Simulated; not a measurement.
## Single-point calculation, with input and output: Cs₃H₃

- system: Cs₃H₃, multiplicity 3
- method: UKS wB97M-V/def2-TZVP

The geometry comes from this level: PBE-D4/def2-TZVP.

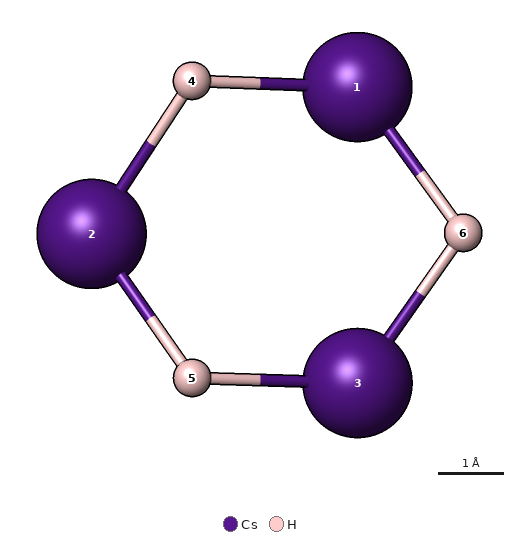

The structure as given in the input (ball-and-stick view, seen on its broad side; atoms are numbered from 1 in the order of the input). Sticks mark near contacts.

**The input**
```yaml
crystal:
  periodic: [false, false, false]
  atoms:
    - {symbol: Cs, position_ang: [-2.626841, 0.283155, -0.293710]}
    - {symbol: Cs, position_ang: [1.103537, -2.585882, -0.477579]}
    - {symbol: Cs, position_ang: [1.586959, 2.097998, -0.383811]}
    - {symbol: H, position_ang: [-1.576339, -2.136941, 0.524937]}
    - {symbol: H, position_ang: [2.652778, -0.315346, 0.434752]}
    - {symbol: H, position_ang: [-1.140093, 2.657015, 0.195411]}
basis:
  gaussian: {orbitals: def2-TZVP, initial_orbitals: start.molden}
magnetization: {spin_polarized: true, initial_magnetization: 2}
hamiltonian: {xc: {name: wB97M-V}}
scf: {omitted_lower_state_checks: [starts]}
output: {orbitals: {seedname: orbitals}}
```

Run as:
```bash
dft run in.yaml --threads 4 --pin off --events-out ev --progress --plain --max-ram 3916MiB
```

**Log**
```
Functional definition: wB97M-V
  name "wB97M-V"
  cite "Mardirossian & Head-Gordon, J. Chem. Phys. 144, 214110 (2016) doi:10.1063/1.4952647"
  cite "Becke, J. Chem. Phys. 107, 8554 (1997) doi:10.1063/1.475007"
  cite "Vydrov & Van Voorhis, J. Chem. Phys. 133, 244103 (2010) doi:10.1063/1.3521275"
  # Of w^i u^j: cxij and so on, Table III.
  parameter omega = 0.3/bohr
  parameter cx = 0.15
  parameter cx01 = 1.007
  parameter cx10 = 0.259
  parameter css00 = 0.443
  parameter css04 = -1.437
  parameter css10 = -4.535
  parameter css20 = -3.390
  parameter css43 = 4.278
  parameter cos00 = 1.000
  parameter cos10 = 1.358
  parameter cos20 = 2.924
  parameter cos21 = -8.812
  parameter cos60 = -1.390
  parameter cos61 = 9.142
  parameter b = 6.0
  parameter c = 0.01
  gx(w, u) = 1 - cx + cx01*u + cx10*w
  gss(w, u) = css00 + css04*u^4 + css10*w + css20*w^2 + css43*w^4*u^3
  gos(w, u) = cos00 + cos10*w + (cos20 + cos21*u)*w^2 + (cos60 + cos61*u)*w^6
  exchange = spin_sum(e_x_unif_sr(omega)*gx(b97_w, b97_u_x)) + cx*exact_x_sr(omega) + exact_x_lr(omega)
  correlation = spin_sum(e_c_pw_mod_same_spin*gss(b97_w, b97_u_same))
      + integral(e_c_pw_mod_opposite_spin*gos(b97_w_opposite, b97_u_opposite)) + vv10(b, c)
these checks for a lower state are left out or cut short: starts
1086 factors; their error is unknown
474 factors; integrals over basis functions are off by at most 4.6e-5 eV
mean field evaluation 1: about -1683.0835 eV, gradient 3.8e0 eV
mean field evaluation 2: about -1683.2410 eV, gradient 3.5e-1 eV
mean field evaluation 4: about -1683.3192 eV, gradient 3.4e-2 eV
mean field evaluation 8: about -1683.3212 eV, gradient 2.2e-5 eV
mean field -1683.32120628 eV, -61.8609133347 hartree, gradient 1.0e-5 eV, S^2 2.008868; 0 other end points of the search recorded, 0 dependent functions left out
reference -1683.32125157 eV, -61.8609149992 hartree; 16, 14 occupied and 89, 91 virtual orbitals, 1086 factors
Total energy: -1683.32125157 eV, -61.8609149992 hartree
Checks for a lower state left out: starts
```

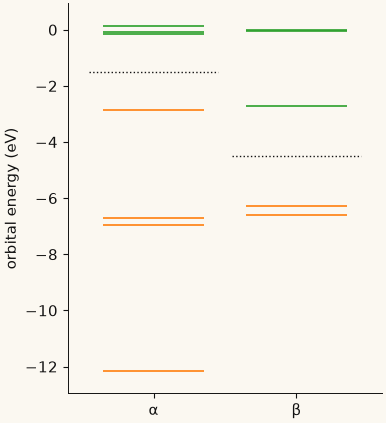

Orbital energies near the frontier for α and β spins; the dotted line parts filled from empty levels, and levels within 0.02 eV of each other stand side by side. α: highest filled −2.85 eV, lowest empty −0.14 eV, 2.71 eV apart; β: highest filled −6.27 eV, lowest empty −2.71 eV, 3.56 eV apart.

**Key numbers**

```json
{"quantity": "outcome", "value": "converged"}
{"quantity": "total energy", "value": "−1683.3213 eV"}
{"quantity": "⟨S²⟩", "value": "2.009"}
{"quantity": "SCF solution under orbital rotations", "value": "stable"}
{"quantity": "HOMO (either spin)", "value": "−2.85 eV"}
{"quantity": "LUMO (either spin)", "value": "−2.71 eV"}
{"quantity": "hardware", "value": "4 threads of Intel Xeon @ 2.50GHz, 180 GiB of memory available, shared host"}
{"quantity": "wall time", "value": "45 s (CPU time 2.9 min)"}
{"quantity": "peak memory", "value": "1 GiB"}
```
